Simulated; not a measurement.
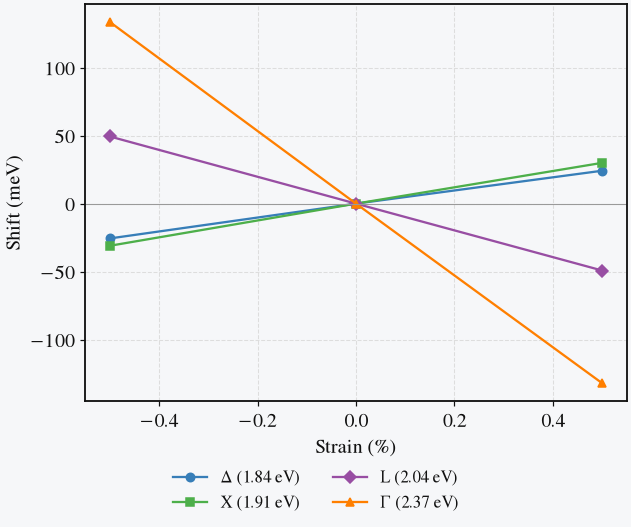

Shifts of the lowest conduction level at the points named, against the centre of the valence top at Γ (unstrained energies in the legend). Δ is the valley on the line from Γ to X.

System: zincblende GaP, space group F-43m (No. 216), 2 atoms in the primitive cell, in a cell relaxed beforehand; cubic a = 5.451 Å. Here all lengths are changed by ±0.5 %, and the atoms are carried along without relaxing. r2SCAN, built-in PAW set, no spin polarisation, no spin-orbit coupling, 8×8×8 k mesh, 500 eV cutoff, fixed occupations.

Question: How fast does each conduction level move?

Answer: For each 1 % of strain: +50 meV at Δ, +61 meV at X, −99 meV at L and −266 meV at Γ. Over dlnV = 3 % that gives deformation potentials of +1.7 eV at Δ, +2.0 eV at X, −3.3 eV at L and −8.9 eV at Γ, against the valence top.

The PAW data sets were made with another functional. Measured GaP has its conduction bottom near X; the order of its valleys hangs on the functional and the volume. LDA, GGA and most meta-GGA functionals understate gaps.

Cost: 3 timed runs behind this (inputs of 2 atoms) took 6 to 6.1 s of wall time each, on one thread of Arm Neoverse V1. Launch command: `dft run input.yaml --threads 1 --pin off --max-ram 3072MiB --backend cpu --events-out ev --progress --plain --runs-dir out`. The hosts were shared with other jobs. The program was a development build.
